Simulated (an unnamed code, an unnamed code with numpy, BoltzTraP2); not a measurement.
# HfSeS: band edges, effective masses and transport, part 2 of 3

Wanted: the gap, valleys, effective masses and constant-relaxation-time transport of HfSeS.

unnamed code; DFT PBEsol+D4, scalar-relativistic, plane waves, PAW.

So far, gap on the ground-state mesh (eV): step 2 (a first look on a coarse mesh) 0.691; step 3 (relaxing cell and atoms, k-mesh 9×9×6, smearing width 0.02 eV) 0.393; step 4 (relaxing cell and atoms, k-mesh 12×12×6, smearing width 0.02 eV) 0.353. The relaxed cell has a = 3.625, c = 5.874 Å (conventional setting).

**5. Tighter thresholds**

The runs that follow take small differences, which need a base closer to rest than an ordinary relaxation gives.

The input, input.yaml:

```yaml
crystal:
  lattice:
    - [3.6245334491, -2.826e-07, 0.0]
    - [-1.8122664798, 3.1389381851, 0.0]
    - [0.0, 0.0, 5.8735382693]
  atoms:
    - { symbol: Hf, position: [0.0, 0.0, 0.9872428838] }
    - { symbol: Se, position: [0.3333333333, 0.6666666667, 0.2646622925] }
    - { symbol: S, position: [0.6666666667, 0.3333333333, 0.7480948238] }
kpoints:
  mp_grid: { grid: [12, 12, 6] }
hamiltonian:
  xc: pbesol
  dispersion: d4
scf:
  occupations: { method: fixed }
output:
  forces: true
  stress: true
  eigenvalues: true
relax:
  adjacent_minimum: "off"
  f_tol: 0.001
  max_steps: 60
  cell: { stress_tol: 0.01 }
```

On the command line:

```sh
> dft run input.yaml --threads 2 --pin off --max-ram 5120MiB --backend cpu --events-out ev --progress --plain --runs-dir out
```

Numbers of over 12 decimals in the logs are rounded to 6 here.

What it wrote:

```text
[...]
Crystal: 3 atoms, lattice volume = 66.824 Å³
Basis set: ecut = 420 eV, 1303 PW (Γ), exchange–correlation on 50×50×80 points (8 copies of the dense FFT grid, shifted against one another)
Bands: 29, of which v1, the nominal top of the filled ones, is band 24 counted from 1 (23 counted from 0)
Symmetry: 6 space group operations
[...]
k-points: 100 of 864 (time reversal used)
[...]
--- Relaxed structure (1 steps of the walk, 1 accepted, 1 SCFs on fresh bases) ---
[...]
cell:  # Å, volume = 66.8243 Å³
    - [3.624533, -2.8260647839828537e-7, 0.0]
    - [-1.812266, 3.138938, 0.0]
    - [0.0, 0.0, 5.8735382693]
  atoms:
    - { symbol: Hf, position: [0.0, 0.0, 0.987243] }
    - { symbol: Se, position: [0.333333, 0.666667, 0.264662] }
    - { symbol: S, position: [0.666667, 0.333333, 0.748095] }
[key lines of the parts left out:]
SCF converged after 7 iterations
Free energy (F): -21912.004379 eV
Fermi energy:    11.015035 eV
P = ⅓ Tr σ = -0.0010 GPa (-0.010 kbar)
```

Elapsed: 13 s, on 2 threads of Intel Xeon Platinum 8488C (Sapphire Rapids), shared host; peak memory 0.52 GiB.

Little changed from the start: no atom moved by 0.005 Å and no cell edge by 0.1 %.

Numbers from this step:

| Quantity | Value |
| --- | --- |
| pressure | -9.79e-4 GPa |

**6. Band mesh and path**

Transport needs the bands over the whole zone. They are solved at fixed density on 18×18×10 points, with empty bands.

input.yaml, the sections that differ from step 5:

```yaml
kpoints:
  mp_grid: { grid: [12, 12, 6] }
  band_path:
    path:
      - [[0.0, 0.0, 0.0], [0.5, 0.0, 0.0], [0.33333333, 0.33333333, 0.0], [0.0, 0.0, 0.0], [0.0, 0.0, 0.5], [0.5, 0.0, 0.5], [0.33333333, 0.33333333, 0.5], [0.0, 0.0, 0.5]]
      - [[0.5, 0.0, 0.5], [0.5, 0.0, 0.0]]
      - [[0.33333333, 0.33333333, 0.5], [0.33333333, 0.33333333, 0.0]]
    npoints: 8
scf:
  occupations: { method: gaussian, width: 0.01 }
  n_extra_bands: 9
output:
  eigenvalues: true
  boltztrap: { nscf_kmesh: [18, 18, 10] }
checkpoint:
  read: start.run
  write: ck
  compress: false
  write_wavefunctions: false
  write_every: 100000
# crystal, hamiltonian: as in step 5
# relax: removed
```

What it wrote:

```text
Warning: checkpoint.read: basis.xc_grid differs: saved 2, current 1 (points along each axis for each point of the dense box; where the key is left out runs that use forces, runs that use the stress, dielectric runs by a finite field, finite-displacement phonons, runs of phonons.displacement_patterns under a GGA or a meta-GGA, phonons by method: dfpt, dielectric runs by the response, runs on support functions, runs on [...]
[...]
Crystal: 3 atoms, lattice volume = 66.824 Å³
Basis set: ecut = 420 eV, 1303 PW (Γ)
Bands: 33, of which v1, the nominal top of the filled ones, is band 24 counted from 1 (23 counted from 0)
Symmetry: 6 space group operations
[...]
k-points: 100 of 864 (time reversal used)
[...]
SCF iter   2: F=-21912.004411 eV  HF=-21912.004411 eV  |F-HF|=2.91e-11  |Δ(HF+E_count)|=   5.28e-8  Δρ=4.02e-7  dr2=1.18e-10  ethr=1.00e-12  ⟨swp⟩=5.4  Hψ=13108  notcnv=0
SCF 1 converged in 2 iterations: F = -21912.004411 eV  dr2 = 1.18e-10
[...]
NSCF: frozen V_eff on 75 k-points
[...]
SCF converged after 2 iterations
Free energy (F): -21912.004411 eV
[...]
Internal energy: -21912.004411 eV  (E = F + TS)
E sigma→0 (E₀):  -21912.004411 eV
Fermi energy:    11.191350 eV
[...]
--- Band table (eV; the first three rows and the last of 100) ---
  k-point 0: bands = [... 20 lower, 7.9435, 10.8977, 11.0150, 11.0150, 12.4865, 12.4865, 12.8678, 15.6307, ... 5 higher]
  k-point 1: bands = [... 20 lower, 7.9575, 10.2903, 10.9584, 10.9584, 12.4727, 12.4727, 13.0550, 15.9385, ... 5 higher]
  k-point 2: bands = [... 20 lower, 7.9864, 9.1860, 10.8490, 10.8490, 12.4446, 12.4446, 13.2087, 16.2487, ... 5 higher]
  k-point 99: bands = [... 20 lower, 6.8314, 8.1416, 8.8101, 8.8294, 13.3349, 13.5789, 13.6725, 16.7543, ... 5 higher]
```

It took 20 s on 2 threads; peak memory 0.65 GiB; 40 s of CPU time.

Electronic bands along the path, in eV, zero at the Fermi level of the run; v1 is the highest filled band, c1 the lowest empty one:

```csv
point,v4,v3,v2,v1,c1,c2,c3,c4
Γ,-3.25,-0.29,-0.18,-0.18,1.29,1.29,1.68,4.44
M,-3.32,-3.05,-2.70,-1.64,0.36,3.38,3.51,5.11
K,-4.00,-3.05,-2.63,-2.25,1.99,2.80,3.25,4.80
Γ,-3.25,-0.29,-0.18,-0.18,1.29,1.29,1.68,4.44
A,-3.19,-2.70,-0.40,-0.40,1.24,1.24,2.05,5.23
L,-3.25,-3.06,-1.35,-1.27,0.18,3.38,3.51,4.64
H,-4.36,-3.05,-2.38,-2.36,2.14,2.39,2.48,5.56
A,-3.19,-2.70,-0.40,-0.40,1.24,1.24,2.05,5.23
jump to L,-3.25,-3.06,-1.35,-1.27,0.18,3.38,3.51,4.64
M,-3.32,-3.05,-2.70,-1.64,0.36,3.38,3.51,5.11
jump to H,-4.36,-3.05,-2.38,-2.36,2.14,2.39,2.48,5.56
K,-4.00,-3.05,-2.63,-2.25,1.99,2.80,3.25,4.80
```

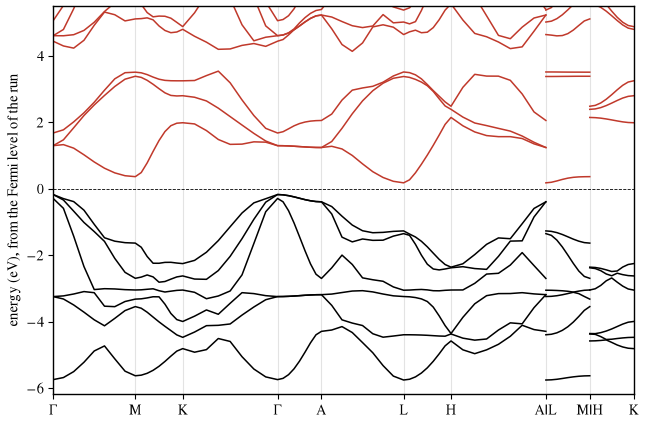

Electronic bands along the path; lines of filled and empty bands in two colours.

The path shows an indirect gap of 0.35 eV (valence top at Γ, conduction bottom at L). The least direct gap is 1.45 eV.

**7. Effective masses**

Central differences along 13 directions give the curvature at each extremum. Two step lengths are used, which the caption names.

input.yaml, the sections that differ from step 6:

```yaml
kpoints:
  mp_grid: { grid: [12, 12, 6] }
output:
  eigenvalues: true
  eigenstates:
    kpoints:
      - [0.0, -0.5, -0.5]
      - [0.004614899, -0.502307449, -0.5]
      - [0.0, -0.49600338, -0.5]
      - [0.0, -0.5, -0.492521579]
      - [0.003263226, -0.498805576, -0.5]
      - [0.003263227, -0.50445765, -0.5]
      - [0.003263227, -0.501631613, -0.494711958]
      - [0.003263227, -0.501631613, -0.505288042]
      [... 98 more points cut here ...]
# crystal, hamiltonian, scf, checkpoint: as in step 6
```

What it wrote:

```text
[...]
Crystal: 3 atoms, lattice volume = 66.824 Å³
Basis set: ecut = 420 eV, 1303 PW (Γ)
Bands: 33, of which v1, the nominal top of the filled ones, is band 24 counted from 1 (23 counted from 0)
Symmetry: 6 space group operations
[...]
k-points: 100 of 864 (time reversal used)
[...]
SCF iter   2: F=-21912.004411 eV  HF=-21912.004411 eV  |F-HF|=2.91e-11  |Δ(HF+E_count)|=   5.28e-8  Δρ=4.02e-7  dr2=1.18e-10  ethr=1.00e-12  ⟨swp⟩=5.4  Hψ=13108  notcnv=0
SCF 1 converged in 2 iterations: F = -21912.004411 eV  dr2 = 1.18e-10
[...]
SCF converged after 2 iterations
Free energy (F): -21912.004411 eV
[...]
Internal energy: -21912.004411 eV  (E = F + TS)
E sigma→0 (E₀):  -21912.004411 eV
Fermi energy:    11.191350 eV
[...]
--- Band table (eV; the first three rows and the last of 100) ---
  k-point 0: bands = [... 20 lower, 7.9435, 10.8977, 11.0150, 11.0150, 12.4865, 12.4865, 12.8678, 15.6307, ... 5 higher]
  k-point 1: bands = [... 20 lower, 7.9575, 10.2903, 10.9584, 10.9584, 12.4727, 12.4727, 13.0550, 15.9385, ... 5 higher]
  k-point 2: bands = [... 20 lower, 7.9864, 9.1860, 10.8490, 10.8490, 12.4446, 12.4446, 13.2087, 16.2487, ... 5 higher]
  k-point 99: bands = [... 20 lower, 6.8314, 8.1416, 8.8101, 8.8294, 13.3349, 13.5789, 13.6725, 16.7543, ... 5 higher]
```

The job ended after 9.7 s (2 threads; peak memory 0.51 GiB).

Numbers from this step:

| Quantity | Value |
| --- | --- |
| gap | 0.3527 eV |
| least direct gap at the extrema | 1.448 eV |

Principal masses from central differences at 0.008 and 0.03 1/Å; none where several bands meet, where no mass tensor could be fitted or where the gap at the point is too small for a parabola. Band extrema:

```csv
band,point,k1,k2,k3,valleys in the zone,degeneracy,E - E_VBM (eV),direct gap there (eV),m1 (m_e),m2 (m_e),m3 (m_e),DOS mass of one valley (m_e),conductivity mass (m_e),non-parabolicity (1/eV)
conduction,L,0,-0.5,-0.5,3,1,0.3527,1.448,0.203,0.691,2.8,0.732,0.445,-
valence,Γ,0,0,0,1,2,0,1.472,-,-,-,-,-,-
```

Cartesian directions of the cell. Directional masses, by row:

```csv
band,point,branch from the edge,offset from the edge (eV),m along 100 (m_e),m along 010 (m_e),m along 001 (m_e),m along 110 (m_e),m along 101 (m_e),m along 011 (m_e),m along 111 (m_e)
conduction,L,1,0,0.203,1.25,0.994,0.348,0.337,2.7,0.531
valence,Γ,1,0,0.316,0.316,1.93,0.316,0.577,0.754,0.388
valence,Γ,2,0,0.127,0.127,1.93,0.127,0.233,0.213,0.195
valence,Γ,3,0.1173,3.1,3.08,0.162,3.1,0.31,0.31,0.448
```

Band alignment, in eV, zero at the valence-band maximum:

```csv
,energy (eV)
conduction L,0.35
valence Γ,0.00
valence Γ,0.00
valence Γ,-0.12
```

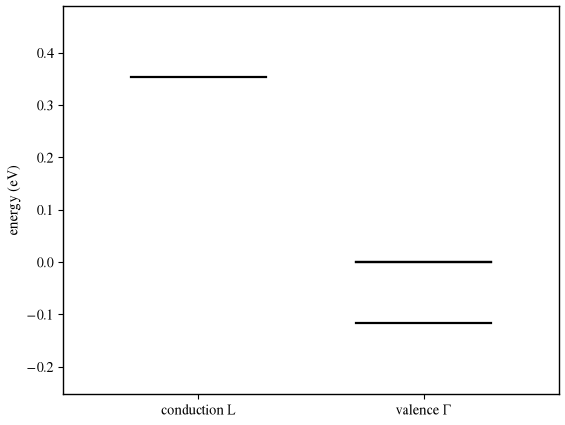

Band alignment.

The refined gap is 0.353 eV, within a few meV of the value on the ground-state mesh. Spin–orbit coupling is left out, and with these heavy atoms it can move the edges and change the masses.

**8. Boltzmann transport at constant relaxation time**

The bands are interpolated by star functions and summed on a fine mesh. With rigid bands and one relaxation time τ, the Seebeck coefficient is free of τ and the conductivities scale with it.

This step: DFT PBEsol+D4, scalar-relativistic, plane waves, PAW (unnamed code with numpy post-processing).

This step gave:

- hole density-of-states mass at 300 K: 0.818 m_e, all valleys
- electron density-of-states mass at 300 K: 1.63 m_e, all valleys; rough where light
- gap used: 0.3527 eV

Rigid bands, constant relaxation time; rows that the mesh does not resolve are left out; y agrees with x. Transport, by row, the first 40 of 48 rows:

```csv
T (K),"doping (cm^-3, + holes)",mu - E_VBM (eV),S x (uV/K),S z (uV/K),sigma/tau x (1/(Ω m s)),sigma/tau z (1/(Ω m s)),kappa_e/tau x (W/(m K s)),kappa_e/tau z (W/(m K s)),S² sigma/tau x (W/(m K² s)),S² sigma/tau z (W/(m K² s)),"R_H, B along z (cm³/C)",Lorenz number (1e-8 V²/K²),conductivity mass (m_e),minority/majority carriers,mean S with tau ~ 1/DOS (uV/K)
300,-1.00e21,0.5328,-75.4,-26.1,7.06e19,8.98e18,4.90e14,5.74e13,4.02e11,6.10e9,-0.00244,2.3,0.563,2.10e-11,-34.2
300,-3.00e20,0.4402,-118.1,-81.7,2.18e19,4.71e18,1.55e14,2.57e13,3.03e11,3.15e10,-0.00891,2.31,0.526,2.50e-9,-60.6
300,-1.00e20,0.3854,-182,-154.4,7.48e18,1.90e18,4.93e13,9.49e12,2.48e11,4.54e10,-0.0279,2.14,0.501,6.20e-8,-123.4
300,-3.00e19,0.3434,-272.9,-248.5,2.28e18,6.14e17,1.43e13,2.90e12,1.70e11,3.80e10,-0.0942,2.03,0.49,1.10e-6,-212.6
300,-1.00e19,0.3117,-363.6,-340.2,7.63e17,2.09e17,4.71e12,9.71e11,1.01e11,2.42e10,-0.284,2,0.487,1.10e-5,-302.5
300,-3.00e18,0.2795,-465.7,-442.7,2.29e17,6.33e16,1.43e12,2.98e11,4.98e10,1.24e10,-0.945,2.02,0.486,1.20e-4,-403.9
300,-1.00e18,0.2507,-557.8,-535.2,7.67e16,2.12e16,5.57e11,1.17e11,2.39e10,6.07e9,-2.81,2.35,0.485,0.0011,-492.6
300,-1.00e17,0.1936,-573.4,-579.9,9.49e15,2.57e15,7.78e11,1.80e11,3.12e9,8.64e8,-12.3,26.9,-,0.094,-314.3
300,1.00e17,0.1324,548.9,558.2,1.18e16,2.70e15,6.45e11,1.80e11,3.57e9,8.41e8,54.1,18.6,-,0.094,556.2
300,1.00e18,0.075,465.9,498.8,1.00e17,2.25e16,6.52e11,1.98e11,2.17e10,5.61e9,6.99,2.25,0.38,0.0011,404.4
300,3.00e18,0.0458,373.7,407,2.99e17,6.77e16,1.78e12,5.47e11,4.17e10,1.12e10,2.34,2.05,0.381,1.20e-4,311.4
300,1.00e19,0.0116,274.2,307.8,9.83e17,2.27e17,5.90e12,1.85e12,7.39e10,2.15e10,0.704,2.07,0.385,9.70e-6,211.8
300,3.00e19,-0.025,190.7,226,2.85e18,6.94e17,1.78e13,5.84e12,1.04e11,3.55e10,0.236,2.17,0.397,7.80e-7,127.9
300,1.00e20,-0.0795,118.9,163.3,8.59e18,2.45e18,5.84e13,2.08e13,1.21e11,6.53e10,0.0724,2.34,0.431,2.90e-8,55.1
300,3.00e20,-0.1505,79.6,113.4,2.17e19,9.15e18,1.55e14,5.83e13,1.37e11,1.18e11,0.0255,2.33,0.483,6.10e-10,31.6
300,1.00e21,-0.2747,44.8,43.4,6.15e19,3.08e19,4.28e14,2.16e14,1.23e11,5.81e10,0.00845,2.32,0.549,1.50e-12,28.8
600,-1.00e21,0.5158,-126.1,-63.4,6.96e19,7.80e18,8.39e14,8.14e13,1.11e12,3.13e10,-0.00243,2,0.575,3.10e-6,-78.3
600,-3.00e20,0.4077,-203.5,-141.4,2.14e19,3.54e18,2.70e14,3.03e13,8.85e11,7.08e10,-0.00853,2.06,0.548,8.40e-5,-131
600,-1.00e20,0.3346,-284.4,-225.3,7.23e18,1.37e18,9.72e13,1.25e13,5.85e11,6.94e10,-0.026,2.18,0.535,0.001,-205.3
600,-3.00e19,0.2667,-368.6,-303,2.24e18,4.47e17,4.88e13,1.00e13,3.04e11,4.11e10,-0.0809,3.64,0.522,0.013,-270.6
600,-1.00e19,0.2128,-364.7,-254.8,8.94e17,1.91e17,6.40e13,1.76e13,1.19e11,1.24e10,-0.126,12.3,-,0.098,-185.1
600,-3.00e18,0.174,-189.1,-17.1,5.71e17,1.38e17,9.01e13,2.37e13,2.04e10,40600000,0.125,26.6,-,0.43,49.6
600,-1.00e18,0.1595,-75.9,102.1,5.37e17,1.39e17,9.48e13,2.38e13,3.09e9,1.45e9,0.329,29.3,-,0.75,138.3
600,-1.00e17,0.1528,-19.4,155.2,5.35e17,1.43e17,9.50e13,2.32e13,2.02e8,3.45e9,0.428,29.3,-,0.97,173
600,1.00e17,0.1513,-6.9,166.5,5.36e17,1.44e17,9.48e13,2.31e13,25200000,4.00e9,0.449,29.1,-,0.97,180.1
600,1.00e18,0.1445,48.5,214,5.45e17,1.51e17,9.34e13,2.22e13,1.28e9,6.93e9,0.535,28.1,-,0.75,208.3
600,3.00e18,0.13,154,295.4,5.95e17,1.74e17,8.64e13,1.99e13,1.41e10,1.52e10,0.657,23.5,-,0.43,250.4
600,1.00e19,0.0905,299.8,380.3,9.74e17,3.13e17,5.94e13,1.40e13,8.75e10,4.52e10,0.564,9.79,-,0.096,272.1
600,3.00e19,0.0344,289.2,341.8,2.45e18,8.30e17,4.83e13,1.47e13,2.05e11,9.70e10,0.244,3.24,0.448,0.012,214.7
600,1.00e20,-0.0402,210.7,253.5,7.59e18,2.83e18,1.01e14,3.67e13,3.37e11,1.82e11,0.0767,2.21,0.47,8.50e-4,132.2
600,3.00e20,-0.1264,144.3,170.4,2.07e19,9.10e18,2.66e14,1.06e14,4.30e11,2.64e11,0.0265,2.11,0.503,5.30e-5,79.1
600,1.00e21,-0.2658,82.9,87.1,6.03e19,3.02e19,7.70e14,3.81e14,4.15e11,2.30e11,0.00852,2.12,0.56,1.10e-6,53.1
900,-1.00e21,0.4901,-161.1,-96.2,6.78e19,6.68e18,1.10e15,9.83e13,1.76e12,6.19e10,-0.00245,1.8,0.595,2.70e-4,-114.9
900,-3.00e20,0.3595,-248.3,-171.9,2.10e19,2.76e18,4.14e14,5.80e13,1.29e12,8.17e10,-0.00811,2.2,0.57,0.0048,-176.2
900,-1.00e20,0.2657,-300.1,-174.6,7.66e18,1.18e18,3.45e14,8.87e13,6.90e11,3.61e10,-0.0188,5.24,-,0.046,-185.7
900,-3.00e19,0.1915,-218.9,21.6,3.84e18,7.90e17,5.13e14,1.31e14,1.84e11,3.69e8,-0.00219,15.2,-,0.29,-34
900,-1.00e19,0.1596,-108.6,148,3.29e18,8.23e17,5.79e14,1.28e14,3.89e10,1.80e10,0.0353,19.3,-,0.65,66.5
900,-3.00e18,0.1475,-58,189.7,3.22e18,8.68e17,5.88e14,1.23e14,1.08e10,3.12e10,0.0531,19.8,-,0.88,99.9
900,-1.00e18,0.144,-43,200.6,3.22e18,8.84e17,5.89e14,1.22e14,5.95e9,3.56e10,0.0582,19.7,-,0.96,108.7
900,-1.00e17,0.1424,-36.2,205.3,3.21e18,8.92e17,5.89e14,1.21e14,4.22e9,3.76e10,0.0605,19.7,-,1,112.6
```

Mean of the diagonal. The Seebeck coefficient by p-type doping:

```csv
p-type doping (cm^-3),300 K (μV/K),600 K (μV/K),900 K (μV/K)
1.0e17,552,50.9,45.6
1.0e18,477,104,51.7
3.0e18,385,201,65
1.0e19,285,327,109
3.0e19,202,307,198
1.0e20,134,225,250
3.0e20,90.8,153,195
1.0e21,44.3,84.3,116
```

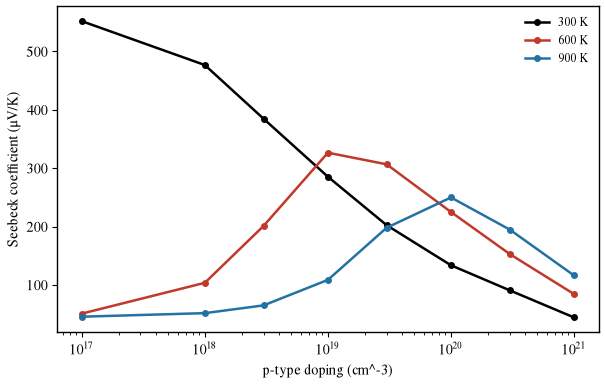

Seebeck coefficient, plotted against p-type doping.

The density of states has structure finer than the step of the table below, so its rows give means over 0.25 eV, whole bins alone (the curve runs from -1.5 to 1.84 eV). Peaks (eV: height): -1.400: 3.31, 1.520: 2.69.

Table of density of states by energy, zero at the valence-band maximum; means over each step:

```csv
energy (eV),density of states (states/eV/cell)
-1.25,2.80
-1.00,1.51
-0.75,0.972
-0.50,0.659
-0.25,0.425
0.00,0.0476
0.25,0.00945
0.50,0.567
0.75,1.01
1.00,1.19
1.25,1.42
1.50,2.23
```

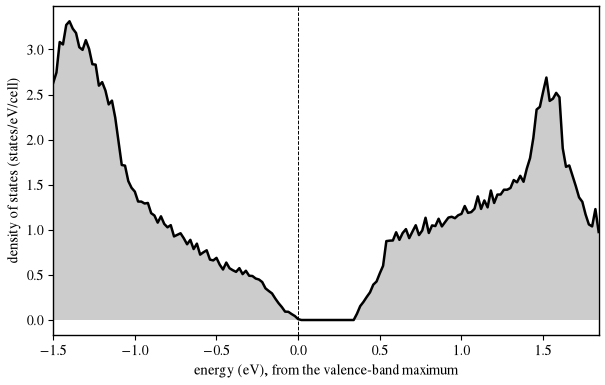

Density of states, plotted against energy.

The hot, lightly doped rows show conduction by both carriers. Its onset is set by the gap, which a semilocal level does not get right.

Settings: bands on 18×18×10 points, 1871 star functions (5 a point), sums on 99×99×50; no shift of the gap.

The thermal density-of-states mass of electrons, 1.6 mₑ, agrees with 1.5 mₑ from the curvature and the valley count.

(Continued in part 3 of 3.)

[Launcher and loader lines and one remark on files are left out of these logs.]

[Logs are printed without paths, hosts, clocks, repeated set-up lines and the standing remarks that a program may print on its own settings, such as how far it seeks lower states.]

[Hosts, paths, dates, database ids (printed as entryN), source tags and the programs' standing remarks are cut or masked in the printed files.]
